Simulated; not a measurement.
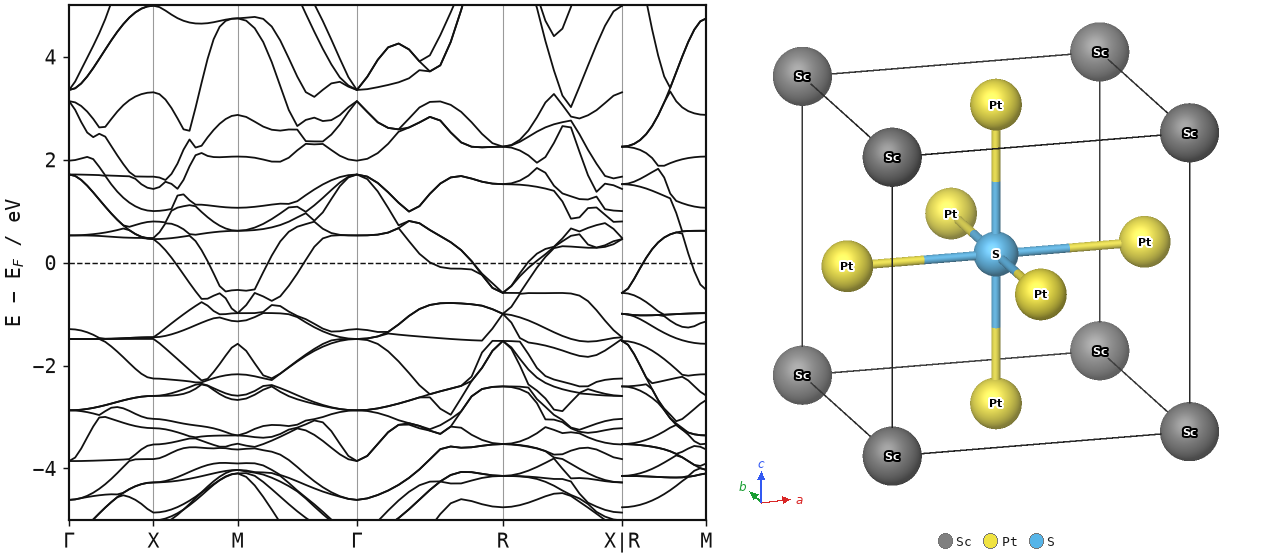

Band structure of ScPt3S, space group Pm-3m, 5 atoms in the cell, beside the structure. Level of theory: DFT PBE, scalar-relativistic, plane waves, PAW, no spin polarisation, 8×8×8 k mesh, Gaussian smearing of 0.1 eV. Energies are counted from the Fermi level.

A metal: 3 bands cross the Fermi level along this path. Bands cross the Fermi level on X–M, M–Γ, Γ–R, R–X and R–M, and not on Γ–X. At Γ the nearest levels lie 1.29 eV below and 0.53 eV above the Fermi level.

The structure is an invented one, so it need not be a known or stable phase. Spin-orbit coupling is left out, which matters for Pt.

The PBE single point behind this (5 atoms in its input) took 1.8 min of wall time on one thread of Arm Neoverse N1, with a peak memory of 0.49 GiB. The host was shared, so the time is rough. The program was a development build.
